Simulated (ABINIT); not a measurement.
# Si (P6/mmm) in ABINIT: notebook

One crystal, Si, is run at these levels: LDA; tasks: single point.

Program: ABINIT 10.8.3 (patched build). These are calculated values, not measurements. Logs are shortened: lines on timing, memory, paths and dates and some standing lists are left out, and cuts for length are marked. The log counts tension as positive stress, the text compression.

### 1 Starting point

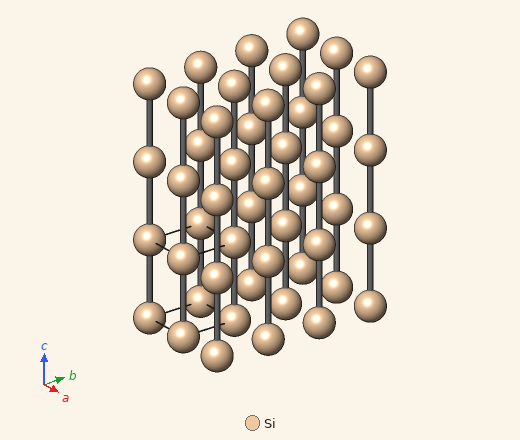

The structure, seen slightly off an axis (silicon light orange).

This isn't the form of Si at room conditions, which is diamond.

### 2 Single point, LDA

Contents of run.abi:

```
# Pseudopotentials
pp_dirpath "./"
pseudos "Si.upf"

# Structure
acell 3*1.0
rprim
     4.9521082180     0.0000000000     0.0000000000
    -2.4760541091     4.2886515191     0.0000000000
     0.0000000000     0.0000000000     4.6607343234
ntypat 1
znucl 14
natom 1
typat 1
xred
     0.0000000000     0.0000000000     0.0000000000

# Plane-wave basis
ecut 12.0

# k points
kptopt 1
ngkpt 9 9 8
nshiftk 1
shiftk 0.0 0.0 0.0

# Exchange and correlation
ixc 7

# Bands and occupations
nband 6
occopt 3
tsmear 0.00183747

# SCF cycle
nstep 100
tolvrs 1.0e-10

# Output
iomode 3
prtwf 0
prtden 0
prteig 0
prtebands 0
enunit 2
```

Potentials or basis: PseudoDojo NC SR LDA v0.4 stringent.

Launch:

```console
> abinit run.abi > log 2>&1
```

run.abo:

```text
.Version 10.8.3 of ABINIT
 Symmetries : space group P6/m m m (#191); Bravais hP (primitive hexag.)
================================================================================
 Values of the parameters that define the memory need of the present run
     intxc =       0    ionmov =       0      iscf =       7    lmnmax =       6
     lnmax =       6     mgfft =      16  mpssoang =       3    mqgrid =    3001
     natom =       1  nloc_mem =       1    nspden =       1   nspinor =       1
    nsppol =       1      nsym =      24    n1xccc =    2501    ntypat =       1
    occopt =       3   xclevel =       1
       mpw =         204          nfft =        4096          nkpt =          60
================================================================================
================================================================================

--------------------------------------------------------------------------------
------------- Echo of variables that govern the present computation ------------
--------------------------------------------------------------------------------
 -outvars: echo values of preprocessed input variables --------
            acell      1.0000000000E+00  1.0000000000E+00  1.0000000000E+00 Bohr
              amu      2.80855000E+01
             ecut      1.20000000E+01 Hartree
           enunit           2
                       outvar_i_n : Printing only first  50 k-points.
              ixc           7
                       outvar_i_n : Printing only first  50 k-points.
         kptrlatt        9    0    0      0    9    0      0    0    8
          kptrlen      3.72858746E+01
            natom           1
            nband           6
            ngfft          16      16      16
             nkpt          60
            nstep         100
             nsym          24
           ntypat           1
                       prtocc : prtvol=0, do not print more k-points.
           occopt           3
           prtden           0
        prtebands           0
           prteig           0
            prtwf           0
            rprim      4.9521082180E+00  0.0000000000E+00  0.0000000000E+00
                      -2.4760541091E+00  4.2886515191E+00  0.0000000000E+00
                       0.0000000000E+00  0.0000000000E+00  4.6607343234E+00
          spgroup         191
           tolvrs      1.00000000E-10
           tsmear      1.83747000E-03 Hartree
            typat      1
                       outvars : Printing only first  50 k-points.
            znucl       14.00000

================================================================================

 chkinp: Checking input parameters for consistency.

================================================================================
== DATASET  1 ==================================================================

--- !DatasetInfo
iteration_state: {dtset: 1, }
dimensions: {natom: 1, nkpt: 60, mband: 6, nsppol: 1, nspinor: 1, nspden: 1, mpw: 204, }
[... 67 lines left out ...]
- [  0.00000000E+00,   0.00000000E+00,   2.76419186E-05, ]
pressure_GPa:  -2.0680E+00
xred      :
- [  0.0000E+00,   0.0000E+00,   0.0000E+00, Si]
cartesian_forces: # hartree/bohr
- [ -0.00000000E+00,  -0.00000000E+00,  -0.00000000E+00, ]
force_length_stats: {min:   0.00000000E+00, max:   0.00000000E+00, mean:   0.00000000E+00, }
...

 Integrated electronic density in atomic spheres:
 ------------------------------------------------
 Atom  Sphere_radius  Integrated_density
    1        2.00000          1.74440861
================================================================================

 ----iterations are completed or convergence reached----

 Mean square residual over all n,k,spin=   77.221E-08; max=  11.625E-05
 reduced coordinates (array xred) for    1 atoms
       0.000000000000      0.000000000000      0.000000000000
 rms dE/dt=  0.0000E+00; max dE/dt=  0.0000E+00; dE/dt below (all hartree)
    1       0.000000000000      0.000000000000      0.000000000000

 cartesian coordinates (angstrom) at end:
    1      0.00000000000000     0.00000000000000     0.00000000000000

 cartesian forces (hartree/bohr) at end:
    1     -0.00000000000000    -0.00000000000000    -0.00000000000000
 frms,max,avg= 0.0000000E+00 0.0000000E+00   0.000E+00  0.000E+00  0.000E+00 h/b

 cartesian forces (eV/Angstrom) at end:
    1     -0.00000000000000    -0.00000000000000    -0.00000000000000
 frms,max,avg= 0.0000000E+00 0.0000000E+00   0.000E+00  0.000E+00  0.000E+00 e/A
 length scales=  1.000000000000  1.000000000000  1.000000000000 bohr
              =  0.529177210544  0.529177210544  0.529177210544 angstroms
 Fermi (or HOMO) energy (hartree) =   0.30426   Average Vxc (hartree)=  -0.40205
 Eigenvalues (hartree) for nkpt=  60  k points:
 kpt#   1, nband=  6, wtk=  0.00154, kpt=  0.0000  0.0000  0.0000 (reduced coord)
  -0.21672    0.57975    0.59260    0.67645    0.67645    0.75359
      occupation numbers for kpt#   1
   2.00000    0.00000    0.00000    0.00000    0.00000    0.00000
 prteigrs : prtvol=0 or 1, do not print more k-points.

 Fermi (or HOMO) energy (eV) =   8.27942   Average Vxc (eV)= -10.94041
 Eigenvalues (   eV  ) for nkpt=  60  k points:
 kpt#   1, nband=  6, wtk=  0.00154, kpt=  0.0000  0.0000  0.0000 (reduced coord)
  -5.89715   15.77569   16.12547   18.40720   18.40720   20.50626
 prteigrs : prtvol=0 or 1, do not print more k-points.

--- !EnergyTerms
iteration_state     : {dtset: 1, }
comment             : Components of total free energy in Hartree
kinetic             :  1.58752781693991E+00
hartree             :  3.93905476395777E-02
xc                  : -1.57934984274462E+00
Ewald energy        : -4.94707496606869E+00
psp_core            :  2.69539966281714E-01
local_psp           : -2.64401541493889E-01
non_local_psp       :  6.41253319194543E-01
internal            : -4.25311470025146E+00
'-kT*entropy'       : -1.31986657956657E-04
total_energy        : -4.25324668690941E+00
total_energy_eV     : -1.15736738396931E+02
band_energy         :  3.84999797504426E-01
...

 Cartesian components of stress tensor (hartree/bohr^3)
  sigma(1 1)=  9.16137793E-05  sigma(3 2)=  0.00000000E+00
  sigma(2 2)=  9.16137793E-05  sigma(3 1)=  0.00000000E+00
  sigma(3 3)=  2.76419186E-05  sigma(2 1)=  6.56305249E-14

-Cartesian components of stress tensor (GPa)         [Pressure= -2.0680E+00 GPa]
- sigma(1 1)=  2.69537044E+00  sigma(3 2)=  0.00000000E+00
- sigma(2 2)=  2.69537044E+00  sigma(3 1)=  0.00000000E+00
- sigma(3 3)=  8.13253324E-01  sigma(2 1)=  1.93091671E-09

== END DATASET(S) ==============================================================
================================================================================

 -outvars: echo values of variables after computation  --------
            acell      1.0000000000E+00  1.0000000000E+00  1.0000000000E+00 Bohr
           etotal     -4.2532466869E+00
            fcart     -0.0000000000E+00 -0.0000000000E+00 -0.0000000000E+00
            rprim      4.9521082180E+00  0.0000000000E+00  0.0000000000E+00
                      -2.4760541091E+00  4.2886515191E+00  0.0000000000E+00
                       0.0000000000E+00  0.0000000000E+00  4.6607343234E+00
           strten      9.1613779316E-05  9.1613779287E-05  2.7641918645E-05
                       0.0000000000E+00  0.0000000000E+00  6.5630524885E-14
 Calculation completed.
```

Run time: 1.2 s. Hardware: 1 thread of Intel Xeon 6975P-C (Granite Rapids), shared host; peak memory 0.05 GiB.

Results:

| Item | Value |
| --- | --- |
| Free energy | -115.7367 eV |
| Pressure | -2.1 GPa |
| Band gap on the k mesh | none (metal or under the smearing width) |
| Valence electrons inside the program's atomic spheres | Si 1.74 (radii [1.0584] Å) |

Stress tensor (GPa, compression positive):
```
-2.70  0.00  0.00
 0.00 -2.70  0.00
 0.00  0.00 -0.81
```

Caveat: the cutoff is short for stress, so the pressure is rough.

### 3 Single point, LDA

Contents of run.abi:

```
# Pseudopotentials
pp_dirpath "./"
pseudos "Si.upf"

# Structure
acell 4.952108218 4.9521082181 4.6607343234
rprim
     1.0000000000     0.0000000000     0.0000000000
    -0.5000000000     0.8660254038     0.0000000000
     0.0000000000     0.0000000000     1.0000000000
ntypat 1
znucl 14
natom 1
typat 1
xred
     0.0000000000     0.0000000000     0.0000000000

# Plane-wave basis
ecut 380.959407 eV

# k points
kptopt 1
ngkpt 9 9 8
nshiftk 1
shiftk 0.0 0.0 0.0

# Exchange and correlation
ixc 7

# Bands and occupations
nband 6
occopt 3
tsmear 0.05 eV

# SCF cycle
nstep 100
tolvrs 1.0e-10

# Output
iomode 3
prtwf 0
prtden 0
prteig 0
prtebands 0
```

Potentials or basis: PseudoDojo NC SR LDA v0.4.1 standard.

Launch:

```console
> abinit run.abi > log 2>&1
```

It took 1.4 s on 1 thread of Intel Xeon 6975P-C (Granite Rapids), shared host; peak memory 0.06 GiB.

Results (log left out):

- Free energy: -115.7402 eV
- Pressure: -2.0 GPa
- Band gap on the k mesh: none (metal or under the smearing width)
- Valence electrons inside the program's atomic spheres: Si 1.70 (radii [1.0584] Å)

Stress tensor (GPa, compression positive):
```
-2.64  0.00  0.00
 0.00 -2.64  0.00
 0.00  0.00 -0.74
```

Levels at points of the mesh, in eV from the Fermi level:
```
           k point  band 1  band 2  band 3  band 4  band 5  band 6
(0.00, 0.00, 0.00)  -14.17    7.48    7.85   10.13   10.13   12.19
(0.00, 0.00, 0.50)   -9.30   -7.26   13.64   13.64   14.92   14.92
```
